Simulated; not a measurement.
# SiH₃O (doublet): geometry optimisation

Aim: relax a generated start of SiH₃O (doublet) and see which bonds hold.

Method: UKS PBE0/def2-SVP; program: unnamed code, Gaussian basis.

## 1. Starting geometry

5 atoms, charge 0, spin multiplicity 2.

Atoms are counted from 1 here; the program's logs count them from 0.

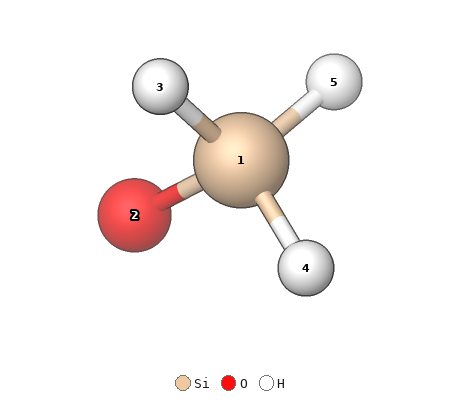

The starting geometry (silicon light orange, oxygen red, hydrogen white); atoms are numbered from 1 in the order of the file.

The start is a generated structure. Sticks and bond lists go by distance. 

## 2. Relaxation

in.yaml reads:

```yaml
crystal:
  periodic: [false, false, false]
  atoms:
    - {symbol: Si, position_ang: [0.256290, -0.556450, 1.415980]}
    - {symbol: O, position_ang: [-0.594020, -0.423190, 0.038190]}
    - {symbol: H, position_ang: [-0.744970, -1.189170, 2.271700]}
    - {symbol: H, position_ang: [1.441600, -1.384880, 1.153490]}
    - {symbol: H, position_ang: [0.671750, 0.771030, 1.895220]}
basis:
  gaussian: {orbitals: def2-SVP}
magnetization: {spin_polarized: true, initial_magnetization: 1}
hamiltonian: {xc: pbe0}
relax: {f_tol: 0.01, max_steps: 150}
```

Run with:

```bash
$ dft run in.yaml --threads 1 --pin off --events-out ev --progress --plain --max-ram 16896MiB --backend cuda --devices 0, --max-vram 18GiB
```

Standard output:

```text
Functional definition: PBE0
  name "PBE0"
  cite "Adamo & Barone, J. Chem. Phys. 110, 6158 (1999) doi:10.1063/1.478522"
  cite "Perdew, Burke & Ernzerhof, Phys. Rev. Lett. 77, 3865 (1996) doi:10.1103/PhysRevLett.77.3865"
  parent pbe
  parameter a = 0.25
  parameter kappa = 0.804
  parameter beta = 0.06672455060314922
  exchange = (1 - a)*pbe_x(kappa = kappa, mu = beta*pi^2/3) + a*exact_x
  correlation = pbe_c(beta = beta)
472 factors; integrals over basis functions are off by at most 4.4e-4 eV
mean field evaluation 1: about -9957.2413 eV, gradient 3.1e1 eV
mean field evaluation 2: about -9941.0898 eV, gradient 6.8e1 eV
mean field evaluation 4: about -9961.8060 eV, gradient 1.8e0 eV
mean field evaluation 8: about -9961.8317 eV, gradient 4.0e-2 eV
mean field evaluation 16: about -9961.8324 eV, gradient 1.1e-2 eV
mean field evaluation 32: about -9961.8324 eV, gradient 3.2e-7 eV
mean field -9961.83244577 eV, -366.0905900094 hartree, gradient 3.2e-7 eV, S^2 0.753825; 2 other end points of the search recorded, 0 dependent functions left out
the calculation of the forces begins
reference -9961.83246493 eV, -366.0905907135 hartree; 13, 12 occupied and 34, 35 virtual orbitals, 472 factors
relax step   1: F+E_penalty+E_count = -9961.83244577 eV  Δ(F+E_penalty+E_count) = +0.000e0 eV  max|allowed force component| = 1.604e0 eV/Å  Δτ_max = 0.0000 Å  (90 SCF iters, accepted)
these checks for a lower state are left out or cut short: starts, cluster_reference, orbital_swaps, neighbouring_geometries, increment
472 factors; integrals over basis functions are off by at most 4.6e-4 eV
mean field -9961.92551287 eV, -366.0940101623 hartree, gradient 7.1e-6 eV, S^2 0.754277; 0 other end points of the search recorded, 0 dependent functions left out
the calculation of the forces begins
reference -9961.92553204 eV, -366.0940108668 hartree; 13, 12 occupied and 34, 35 virtual orbitals, 472 factors
relax step   2: F+E_penalty+E_count = -9961.92551287 eV  Δ(F+E_penalty+E_count) = -9.307e-2 eV  max|allowed force component| = 6.937e-1 eV/Å  Δτ_max = 0.0610 Å  (40 SCF iters, accepted)
these checks for a lower state are left out or cut short: starts, cluster_reference, orbital_swaps, neighbouring_geometries, increment
472 factors; integrals over basis functions are off by at most 4.6e-4 eV
mean field -9961.93772741 eV, -366.0944590383 hartree, gradient 8.5e-6 eV, S^2 0.754210; 0 other end points of the search recorded, 0 dependent functions left out
the calculation of the forces begins
reference -9961.93774652 eV, -366.0944597409 hartree; 13, 12 occupied and 34, 35 virtual orbitals, 472 factors
relax step   3: F+E_penalty+E_count = -9961.93772741 eV  Δ(F+E_penalty+E_count) = -1.221e-2 eV  max|allowed force component| = 2.595e-1 eV/Å  Δτ_max = 0.0227 Å  (41 SCF iters, accepted)
these checks for a lower state are left out or cut short: starts, cluster_reference, orbital_swaps, neighbouring_geometries, increment
472 factors; integrals over basis functions are off by at most 4.9e-4 eV
mean field evaluation 64: about -9961.9261 eV, gradient 1.8e-2 eV
mean field -9961.92614813 eV, -366.0940335078 hartree, gradient 1.0e-7 eV, S^2 0.753895; 0 other end points of the search recorded, 0 dependent functions left out
the calculation of the forces begins
reference -9961.92616721 eV, -366.0940342091 hartree; 13, 12 occupied and 34, 35 virtual orbitals, 472 factors
relax step   4: F+E_penalty+E_count = -9961.92614813 eV  Δ(F+E_penalty+E_count) = +1.158e-2 eV  max|allowed force component| = 3.379e-1 eV/Å  Δτ_max = 0.0589 Å  (86 SCF iters, rejected (line search))
these checks for a lower state are left out or cut short: starts, cluster_reference, orbital_swaps, neighbouring_geometries, increment
472 factors; integrals over basis functions are off by at most 4.8e-4 eV
mean field -9961.93928092 eV, -366.0945161290 hartree, gradient 8.2e-6 eV, S^2 0.754082; 0 other end points of the search recorded, 0 dependent functions left out
the calculation of the forces begins
reference -9961.93930001 eV, -366.0945168304 hartree; 13, 12 occupied and 34, 35 virtual orbitals, 472 factors
relax step   5: F+E_penalty+E_count = -9961.93928092 eV  Δ(F+E_penalty+E_count) = -1.554e-3 eV  max|allowed force component| = 1.241e-2 eV/Å  Δτ_max = 0.0095 Å  (43 SCF iters, accepted)
these checks for a lower state are left out or cut short: starts, cluster_reference, orbital_swaps, neighbouring_geometries, increment
472 factors; integrals over basis functions are off by at most 4.7e-4 eV
mean field evaluation 96: about -9961.9393 eV, gradient 7.9e-6 eV
mean field -9961.93932567 eV, -366.0945177733 hartree, gradient 4.9e-7 eV, S^2 0.754066; 0 other end points of the search recorded, 0 dependent functions left out
the calculation of the forces begins
reference -9961.93934475 eV, -366.0945184746 hartree; 13, 12 occupied and 34, 35 virtual orbitals, 472 factors
relax step   6: F+E_penalty+E_count = -9961.93932567 eV  Δ(F+E_penalty+E_count) = -4.475e-5 eV  max|allowed force component| = 4.270e-3 eV/Å  Δτ_max = 0.0035 Å  (79 SCF iters, accepted)
472 factors; integrals over basis functions are off by at most 4.7e-4 eV
mean field evaluation 128: about -9961.9257 eV, gradient 1.5e0 eV
mean field -9961.93932567 eV, -366.0945177733 hartree, gradient 4.9e-7 eV, S^2 0.754066; 3 other end points of the search recorded, 0 dependent functions left out
the calculation of the forces begins
reference -9961.93934475 eV, -366.0945184746 hartree; 13, 12 occupied and 34, 35 virtual orbitals, 472 factors
Total energy: -9961.93934475 eV, -366.0945184746 hartree
Atom 0 at     0.264157    -0.542920     1.376774 Å, force     0.001649     0.001690    -0.004270 eV/Å
Atom 1 at    -0.649821    -0.405647    -0.025277 Å, force     0.000812    -0.000320     0.002660 eV/Å
Atom 2 at    -0.719295    -1.200542     2.298190 Å, force     0.000570     0.000627     0.000185 eV/Å
Atom 3 at     1.461290    -1.416105     1.198139 Å, force    -0.000383    -0.002918     0.000036 eV/Å
Atom 4 at     0.674318     0.782554     1.926755 Å, force    -0.002648     0.000921     0.001389 eV/Å
Dipole moment:     0.194904    -0.026050     0.289400 e Å
```

It took 6.5 s on 1 × NVIDIA H100 80GB HBM3 with 1 thread of AMD EPYC 7R13 (Zen 3), shared host; peak host memory 0.83 GiB.

The steps of the relaxation: (the energy doesn't fall at every step)

| step | energy from step 1 (eV) | largest force component (eV/Å) |
| --- | --- | --- |
| 1 | 0.0000 | 1.6040 |
| 2 | -0.0931 | 0.6937 |
| 3 | -0.1053 | 0.2595 |
| 4 | -0.0937 | 0.3379 |
| 5 | -0.1068 | 0.0124 |
| 6 | -0.1069 | 0.0043 |

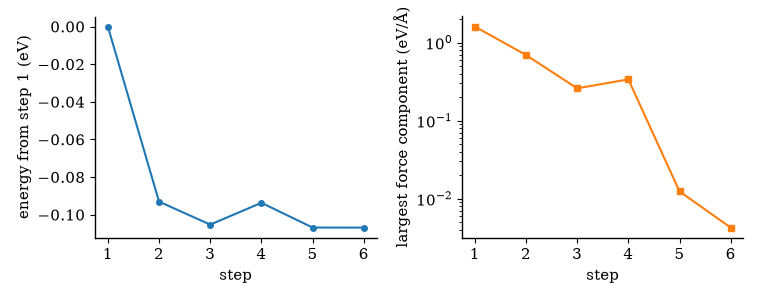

Energy and largest force along the relaxation.

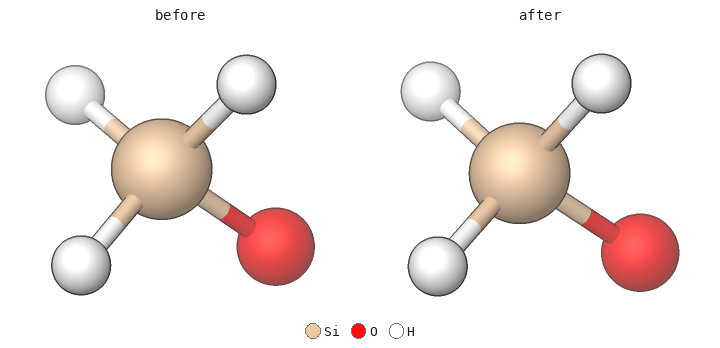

The geometry before (left) and after (right).

Distances of close pairs at the start and the end, largest changes first:

| bond | before (Å) | after (Å) | change (Å) |
| --- | --- | --- | --- |
| Si1–O2 | 1.625 | 1.679 | +0.055 |
| Si1–H3 | 1.461 | 1.500 | +0.038 |
| Si1–H4 | 1.470 | 1.492 | +0.023 |
| Si1–H5 | 1.471 | 1.493 | +0.021 |

Mulliken charges at the end point, from the report:

| atom | value (e) |
| --- | --- |
| Si1 | 0.51 |
| O2 | -0.31 |
| H3 | -0.05 |
| H4 | -0.08 |
| H5 | -0.08 |

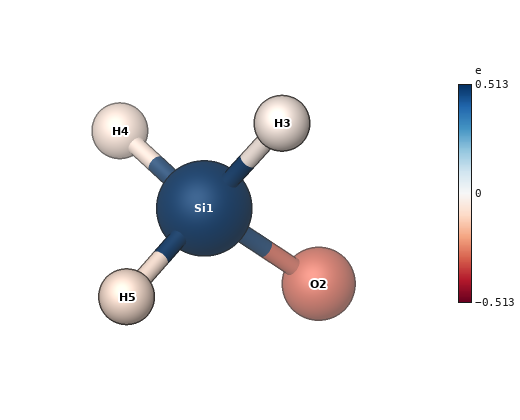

Mulliken charges at the end point, from the report, as colours on the atoms.

At the end: Bond lengths: Si1–O2 1.679 Å, Si1–H3 1.500 Å, Si1–H4 1.492 Å, Si1–H5 1.493 Å. Angles: O2–Si1–H3 101.1°, O2–Si1–H4 112.6°, O2–Si1–H5 112.6°, H3–Si1–H4 110.1°, H3–Si1–H5 110.1°, H4–Si1–H5 110.1°.

## 3. Outcome

```
                  quantity          value
                     steps              6
             energy gained       0.107 eV
shift from the start (rms)        0.055 Å
              total energy  -9961.9393 eV
             dipole moment         1.68 D
                      ⟨S²⟩          0.754
```

The bonds of the start are those of the end. Si1–O2 went from 1.625 to 1.679 Å. No vibrations were run, so this is a stationary point, not a proven minimum, and this spin need not be the ground state's.
